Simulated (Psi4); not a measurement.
# C3HN (cyanoacetylene) at PBE0/def2-SVPD

Aim: the vertical singlet–triplet gap of C3HN (cyanoacetylene) at PBE0/def2-SVPD, from 2 runs. 

The calculation is run with Psi4 1.11.

4 further runs of the same task are left out: 4 set aside as unsound or not needed.

**Experimental background.**

From NIST CCCBDB, for the gas: dipole moment 3.72 D.

The runs below are set against these values where they give the same quantity.

## (1) The structure to begin with

The species is C3HN (5 atoms), meant as a singlet with charge 0. SMILES: `C#CC#N`. The coordinates come from a PBE0-D4/def2-TZVP relaxation.

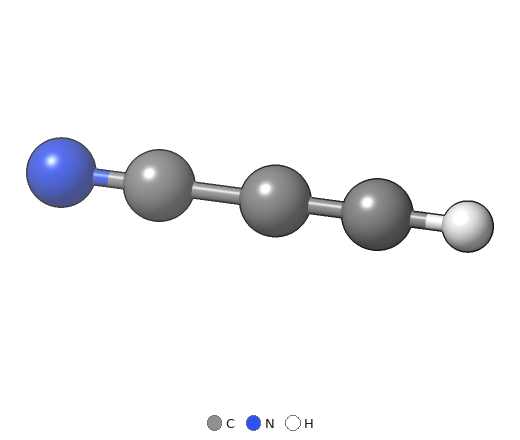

Viewed from a chosen angle; carbon grey, nitrogen blue, hydrogen white.

## (2) Energy and gradient at PBE0/def2-SVPD

c3hn.inp reads:

```
memory 1600 MB

molecule geom {
  0 1
  C     -0.137800     1.253000     0.148800
  C     -0.000300     0.068900     0.002100
  C      0.157500    -1.280600    -0.165000
  N      0.291100    -2.418400    -0.305600
  H     -0.260600     2.303500     0.278300
  units angstrom
  symmetry c1
  no_reorient
  no_com
}

set globals {
  basis                def2-SVPD
  puream               true
  e_convergence        1e-09
  d_convergence        1e-08
  scf_type             pk
  dft_radial_points    99
  dft_spherical_points 590
}

energy_value, wavefunction = gradient('pbe0', return_wfn=True)
oeprop(wavefunction, 'LOWDIN_CHARGES', 'MAYER_INDICES', 'QUADRUPOLE', title='PBE0')
print_variables()
```

On the command line:

```
psi4 -i c3hn.inp -o c3hn.out -n 1
```

c3hn.out:

```text
[...]
  Running in c1 symmetry.
[...]
  Nuclear repulsion =   77.250015080974151
[...]
  Multiplicity = 1
[...]
  Nalpha       = 13
  Nbeta        = 13
[...]
    Number of basis functions: 88
[...]
   @RKS iter   1:  -169.09670034780251   -5.65194e-01   5.93858e-03 ADIIS/DIIS
[...]
   @RKS iter  10:  -169.24311101198708   -2.07763e-11   9.07706e-09 DIIS
[...]
    Orbital Energies [Eh]
    ---------------------
    Doubly Occupied:
       1A    -14.425000     2A    -10.310372     3A    -10.303501
       4A    -10.300262     5A     -0.955879     6A     -0.835013
       7A     -0.703437     8A     -0.578838     9A     -0.427451
      10A     -0.427451    11A     -0.405987    12A     -0.333651
      13A     -0.333651
[...]
  @RKS Final Energy:  -169.24311101198708
   => Energetics <=
    Nuclear Repulsion Energy =             77.2500150809741513
    One-Electron Energy =                -379.7345766238224769
    Two-Electron Energy =                 150.8168029203922629
    DFT Exchange-Correlation Energy =     -17.5753523895310160
    Empirical Dispersion Energy =           0.0000000000000000
    VV10 Nonlocal Energy =                  0.0000000000000000
    Total Energy =                       -169.2431110119870823
[...]
  -Total Gradient:
     Atom            X                  Y                   Z
    ------   -----------------  -----------------  -----------------
       1        0.001824308347    -0.015222965484    -0.001855503306
       2       -0.001744779205     0.014652865375     0.001812833020
       3        0.000983463329    -0.008477404434    -0.001069488601
       4       -0.001877844700     0.016175754326     0.002010656033
       5        0.000814819514    -0.007128122981    -0.000898487353
[...]
 Multipole Moments:
 ------------------------------------------------------------------------------------
     Multipole            Electronic (a.u.)      Nuclear  (a.u.)        Total (a.u.)
 ------------------------------------------------------------------------------------
 L = 1.  Multiply by 2.5417464519 to convert [e a0] to [Debye]
 Dipole X            :         -3.7543041            3.5781964           -0.1761077
 Dipole Y            :         28.6742390          -27.1695374            1.5047017
 Dipole Z            :          3.8624086           -3.6764622            0.1859464
 Magnitude           :                                                    1.5263411
 L = 2.  Multiply by 1.3450342976 to convert [e a0^2] to [Debye ang]
 Quadrupole XX       :        -20.1597379            3.2991565          -16.8605814
 Quadrupole XY       :         28.0216854          -27.7633764            0.2583090
[...]
```

Wall time 17 s (1 thread of AMD EPYC 7R43 (Zen 3), shared host); peak memory 0.96 GiB.

## (3) The triplet: a single-point energy at UPBE0/def2-SVPD

c3hn.xyz reads:

```xyz
5
C3HN
C     -0.137800     1.253000     0.148800
C     -0.000300     0.068900     0.002100
C      0.157500    -1.280600    -0.165000
N      0.291100    -2.418400    -0.305600
H     -0.260600     2.303500     0.278300
```

calc.py reads:

```python
import psi4

psi4.set_memory('1600 MB')
psi4.set_num_threads(1)
psi4.core.set_output_file('c3hn.out', False)

with open('c3hn.xyz') as f:
    atoms = ''.join(f.readlines()[2:])
geom = psi4.geometry('0 3\n' + atoms + 'symmetry c1\nno_reorient\nno_com')

options = {'reference': 'uks', 'puream': True, 'e_convergence': 1e-09, 'd_convergence': 1e-08, 'scf_type': 'pk', 'dft_radial_points': 99, 'dft_spherical_points': 590, 'maxiter': 100}
psi4.set_options(options)

energy_value, wavefunction = psi4.energy('pbe0/def2-SVPD', return_wfn=True)
psi4.oeprop(wavefunction, 'MAYER_INDICES', 'LOWDIN_CHARGES', 'MULLIKEN_CHARGES', title='PBE0')
print(f'pbe0/def2-SVPD energy: {energy_value:.10f} Eh')
```

On the command line:

```
python calc.py
```

c3hn.out:

```text
[...]
  Running in c1 symmetry.
[...]
  Nuclear repulsion =   77.250015080974151
[...]
  Multiplicity = 3
[...]
  Nalpha       = 14
  Nbeta        = 12
[...]
    Number of basis functions: 88
[...]
   @UKS iter   1:  -168.93708041648091   -4.05574e-01   5.39654e-03 ADIIS/DIIS
[...]
   @UKS iter  17:  -169.07793697217616   -3.01270e-12   9.50273e-09 DIIS
[...]
   @S^2 Observed:                2.011956786E+00
[...]
    Orbital Energies [Eh]
    ---------------------
    Alpha Occupied:
       1A    -14.425429     2A    -10.323217     3A    -10.311651
       4A    -10.304477     5A     -0.973362     6A     -0.872474
       7A     -0.710647     8A     -0.588946     9A     -0.466988
      10A     -0.434239    11A     -0.414396    12A     -0.392439
      13A     -0.350960    14A     -0.168613
    Alpha Virtual:
      15A     -0.067539    16A      0.023168    17A      0.046076
      18A      0.090482    19A      0.096119    20A      0.117549
      21A      0.158500    22A      0.191378    23A      0.195238
      24A      0.195693    25A      0.209655    26A      0.232455
[...]
  @UKS Final Energy:  -169.07793697217616
   => Energetics <=
    Nuclear Repulsion Energy =             77.2500150809741513
    One-Electron Energy =                -379.4301805629258979
    Two-Electron Energy =                 150.7009214169860627
    DFT Exchange-Correlation Energy =     -17.5986929072104736
    Empirical Dispersion Energy =           0.0000000000000000
    VV10 Nonlocal Energy =                  0.0000000000000000
    Total Energy =                       -169.0779369721761611
[...]
 Multipole Moments:
 ------------------------------------------------------------------------------------
     Multipole            Electronic (a.u.)      Nuclear  (a.u.)        Total (a.u.)
 ------------------------------------------------------------------------------------
 L = 1.  Multiply by 2.5417464519 to convert [e a0] to [Debye]
 Dipole X            :         -3.7553343            3.5781964           -0.1771379
 Dipole Y            :         28.6826888          -27.1695374            1.5131514
 Dipole Z            :          3.8634521           -3.6764622            0.1869899
 Magnitude           :                                                    1.5349170
[...]
  Mulliken Charges: (a.u.)
   Center  Symbol    Alpha    Beta     Spin     Total
       1     C     4.34698  3.35240  0.99458 -1.69938
       2     C     2.31855  1.84941  0.46914  1.83204
       3     C     3.00768  3.06091 -0.05323 -0.06859
       4     N     3.86770  3.22190  0.64580 -0.08961
       5     H     0.45908  0.51538 -0.05630  0.02554
   Total alpha = 14.00000, Total beta = 12.00000, Total charge =  0.00000
  Lowdin Charges: (a.u.)
   Center  Symbol    Alpha    Beta     Spin     Total
       1     C     3.27051  2.53452  0.73599  0.19497
[...]
```

The script printed:

```text
pbe0/def2-SVPD energy: -169.0779369722 Eh
```

Wall time 30 s (1 thread of AMD EPYC 7R43 (Zen 3), shared host); peak memory 0.97 GiB.

## (4) What came out

Level: PBE0/def2-SVPD.

| quantity | value |
| --- | --- |
| singlet: total energy | -169.24311 Eh |
| singlet: dipole moment | 3.88 D |
| singlet: HOMO energy | -9.08 eV |
| singlet: LUMO energy | -1.63 eV |
| singlet: HOMO–LUMO gap | 7.45 eV |
| singlet: largest force on an atom | 0.844 eV/Å |
| triplet: total energy | -169.07794 Eh |
| triplet: dipole moment | 3.90 D |
| triplet: HOMO energy (highest over α and β) | -4.59 eV |
| triplet: ⟨S²⟩ | 2.012 |
| vertical energy of the triplet above the singlet | 4.495 eV |

**Reading.** At this shape the triplet lies 4.49 eV (104 kcal/mol) above the singlet. The largest force (singlet) is 0.84 eV/Å: the shape isn't a stationary point for this species at this level. At PBE0/def2-SVPD: Experiment gives 3.72 D for the dipole moment (NIST CCCBDB), so the computed value is 0.16 D (4 %) too high. Mulliken charges (triplet) run from -1.70 on C1 to +1.83 on C2; in a basis this large or diffuse they mean little.
